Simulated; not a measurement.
Run report: PbTe, single-point calculation

PbTe (2 atoms in the cell), computed with DFT PBEsol, scalar-relativistic, plane waves, PAW, no spin polarisation.

The structure derives from a Materials Project entry. It belongs to a series of runs on one base structure; here: band edges sought over the zone.

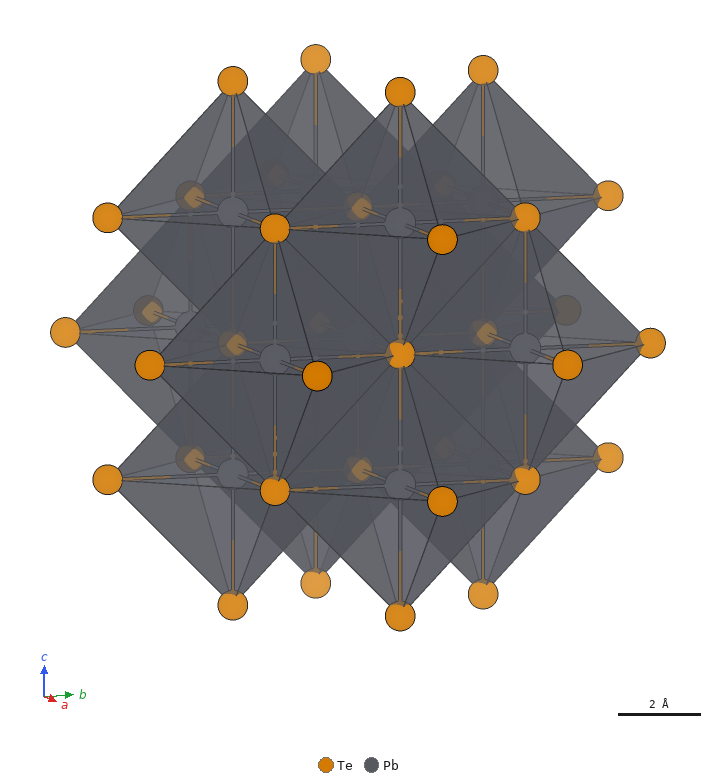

*The structure as given in the input (polyhedral view of the cell 4 times as large as that of the calculation, set on its symmetry axes, seen slightly off an axis; polyhedra are completed across the faces of the cell). An atom can appear more than once, as a periodic image.*

Summary

```csv
quantity,value
outcome,converged
space group (tolerance 0.01 Å),Fm-3m (225)
electrons treated,30
free energy,−18657.1908 eV
Fermi energy,8.983 eV
gap on the k-point mesh,0.65 eV
gap on the band path,0.65 eV
pressure,−0.04 GPa
largest force (length of the vector),under 0.001 eV/Å
hardware,"8 threads of Arm Neoverse V2, 112 GiB of memory available, shared host"
wall time,1 s (CPU time 4.7 s)
peak memory,0.36 GiB
```

Notes

Spin–orbit coupling is left out, which matters for Pb.

The input
```yaml
crystal:
  lattice:
    - [0.0, 3.2227524997, 3.2227524997]
    - [3.2227524997, 0.0, 3.2227524997]
    - [3.2227524997, 3.2227524997, 0.0]
  atoms:
    - { symbol: Te, position: [0.0, 0.0, 0.0] }
    - { symbol: Pb, position: [0.5, 0.5, 0.5] }
basis:
  ecutwfc: 420
  xc_grid: 2
kpoints:
  mp_grid: { grid: [6, 6, 6] }
  band_path: { path: [VBM, CBM], npoints: 2 }
hamiltonian:
  xc: pbesol
scf:
  occupations: { method: gaussian, width: 0.02 }
output:
  forces: true
  stress: true
  eigenvalues: true
```

Command:
```bash
dft run input.yaml --threads 8 --pin off --max-ram 16384MiB --backend cpu --events-out ev --progress --plain --runs-dir out
```

Log
```
Engine: dft, aarch64-unknown-linux-gnu
Pseudopotentials: kind: paw
Pseudopotential: Te, paw, valence charge 16, recommended cutoff 420 eV (normal), Te.paw
Pseudopotential: Pb, paw, valence charge 14, recommended cutoff 420 eV (normal), Pb.paw
Functional definition: PBEsol
  exchange = pbesol_x
  correlation = pbesol_c
Crystal: 2 atoms, lattice volume = 66.944 Å³
Basis set: ecut = 420 eV, 1363 PW (Γ), exchange–correlation on 64×64×64 points (8 copies of the dense FFT grid, shifted against one another)
Bands: 19, of which v1, the nominal top of the filled ones, is band 15 counted from 1 (14 counted from 0)
Symmetry: 48 space group operations
Space group: Fm-3m (ITA 225), of the structure as read, at distance tolerance 4.1e-5 Å
k-points: 16 of 216
Non-local potential: Te, projectors of the file, l = 0: 2, l = 1: 2, l = 2: 2, l = 3: 2
Non-local potential: Pb, projectors of the file, l = 0: 2, l = 1: 2, l = 2: 2, l = 3: 2
PAW form: soft (Blöchl's): semilocal exchange-correlation on the pseudo side does not see the compensation charge
PAW frozen core: Te, regenerated for the run's functional, and the local potential with it (the file was generated under x = pbe(κ = 0.804, μ = 0.2195149727645171), c = pbe(β = 0.06672455060314922))
PAW frozen core: Pb, regenerated for the run's functional, and the local potential with it (the file was generated under x = pbe(κ = 0.804, μ = 0.2195149727645171), c = pbe(β = 0.06672455060314922))
PAW one-centre angular grid: Te, 590 points (default); XC on 64 Gauss nodes
PAW one-centre angular grid: Pb, 590 points (default); XC on 64 Gauss nodes
Initial density: superposition of atomic densities (neutral atoms: chi_scale 0, normalization atom), corrected by the library's trained network
Initial wavefunctions: pseudopotential atomic-orbital guess
Functional: x = pbesol(κ = 0.804, μ = 0.12345679012345678), c = pbesol(β = 0.046)
SCF iter   1: F=—  HF=-18657.194365 eV  |F-HF|=—  |Δ(HF+E_count)|=         —  Δρ=2.10e-3  dr2=4.79e-3  ethr=1.77e-3  ⟨swp⟩=6.9  Hψ=1623  notcnv=0
preconditioner: auto → none  [insulator: Δε(μ)=0.632 eV  Ē_g=14.671 eV  σ=0.020 eV  W_gap=1.00  n_scr=14 (ndim 8)  ℏωp=20.3 eV  f_vac=0.014  D(μ)=0.00/eV (n_scr^D=0)  ε∞_Penn≈2.9]
SCF iter   2: F=—  HF=-18657.190836 eV  |F-HF|=—  |Δ(HF+E_count)|=   3.53e-3  Δρ=8.61e-4  dr2=4.98e-4  ethr=1.60e-5  ⟨swp⟩=3.2  Hψ=751  notcnv=0
SCF iter   3: F=—  HF=-18657.190758 eV  |F-HF|=—  |Δ(HF+E_count)|=   7.76e-5  Δρ=3.07e-4  dr2=5.54e-5  ethr=1.66e-6  ⟨swp⟩=2.0  Hψ=462  notcnv=0
SCF iter   4: F=—  HF=-18657.190770 eV  |F-HF|=—  |Δ(HF+E_count)|=   1.18e-5  Δρ=1.16e-4  dr2=5.55e-6  ethr=1.85e-7  ⟨swp⟩=2.0  Hψ=379  notcnv=0
SCF iter   5: F=—  HF=-18657.190774 eV  |F-HF|=—  |Δ(HF+E_count)|=   3.61e-6  Δρ=1.77e-5  dr2=2.30e-7  ethr=1.85e-8  ⟨swp⟩=2.0  Hψ=460  notcnv=0
SCF iter   6: F=-18657.190774 eV  HF=-18657.190774 eV  |F-HF|=5.89e-9  |Δ(HF+E_count)|=   1.40e-7  Δρ=3.09e-6  dr2=6.38e-9  ethr=3.33e-10  ⟨swp⟩=6.0  Hψ=1444  notcnv=0
SCF 1 converged in 6 iterations: F = -18657.190774 eV  dr2 = 6.38e-9
  greatest PAW one-centre occupation: 0.998 electrons in one spin orbital (limit 2), on the Te atom at site 0 (counted from 0), in its partial waves of l = 2
NSCF: frozen V_eff on 16 k-points
NSCF: frozen V_eff on 16 k-points
NSCF: frozen V_eff on 16 k-points
NSCF: frozen V_eff on 16 k-points
NSCF: frozen V_eff on 10 k-points
NSCF: frozen V_eff on 10 k-points
NSCF: frozen V_eff on 13 k-points
NSCF: frozen V_eff on 5 k-points
NSCF: frozen V_eff on 3 k-points
NSCF: frozen V_eff on 3 k-points
SCF converged after 6 iterations
Free energy (F): -18657.190774 eV
Harris-Foulkes:  -18657.190774 eV  (|F-HF|=5.89e-9)
Internal energy: -18657.190774 eV  (E = F + TS)
E sigma→0 (E₀):  -18657.190774 eV
Fermi energy:    8.983265 eV
--- Per-component energies (eV) ---
  E_band       = -317.254122
  E_kinetic    = 468.819818
  E_local      = -2377.610953  (includes V_loc(G=0)·N_el)
  E_nonlocal   = 44.292980
  E_hartree    = 1248.992883
  E_xc         = -342.851649
  E_vxc        = -237.397425  (∫ρ·V_xc dr)
  E_paw        = -14839.050449  (= ΣΔE_a)
  E_vpaw       = -713.349292  (= ΣTr[D̂ρ^β])
  E_aug_tail   = -0.000129  (compensation charges beyond the density's cutoff)
  E_ewald      = -2860.220207
  E_core_change = 0.436932  (= ΣΔE_core)
  E_smearing   = -0.000000  (= −TS)
  E_closure    = -0.000000  (closes the sum)
  Σ components = -18657.190774   (vs F -18657.190774, Δ=0.00e0)
--- Forces (eV/Å), atoms counted from 1 ---
  atom   1  Te    -0.00000000     0.00000000     0.00000000
  atom   2  Pb     0.00000000    -0.00000000     0.00000000
  max |Σ_I F_I| component: 1.26e-28 eV/Å
--- Stress (GPa, compression-positive) ---
       -0.044447      -0.000000      -0.000000
       -0.000000      -0.044447      -0.000000
       -0.000000       0.000000      -0.044447
  P = ⅓ Tr σ = -0.0444 GPa (-0.444 kbar)
--- Band table (eV; the first three rows and the last of 16) ---
  k-point 0: bands = ["-27.4769", "-27.4769", "-27.4709", "-27.4709", "-27.4709", "-8.0019", "-8.0019", "-7.9907", "-7.9907", "-7.9907", "-3.4451", "3.0627", "7.2908", "7.2908", "7.2908", "12.7218", "12.7218", "12.7218", "14.4192"]
  k-point 1: bands = ["-27.4769", "-27.4769", "-27.4708", "-27.4707", "-27.4707", "-8.0056", "-8.0056", "-7.9901", "-7.9867", "-7.9867", "-3.2060", "2.3189", "7.3629", "7.3629", "7.6876", "11.5128", "11.7768", "11.7768", "14.2318"]
  k-point 2: bands = ["-27.4768", "-27.4768", "-27.4706", "-27.4705", "-27.4705", "-8.0142", "-8.0142", "-7.9890", "-7.9775", "-7.9775", "-2.5529", "0.8993", "7.5796", "7.5796", "8.2654", "10.0562", "10.4743", "10.4743", "15.1787"]
  k-point 15: bands = ["-27.4771", "-27.4765", "-27.4708", "-27.4702", "-27.4699", "-8.0556", "-7.9999", "-7.9923", "-7.9734", "-7.9635", "-1.6181", "0.8052", "4.4149", "5.2506", "7.3795", "11.4387", "12.9035", "14.6365", "14.7018"]
```
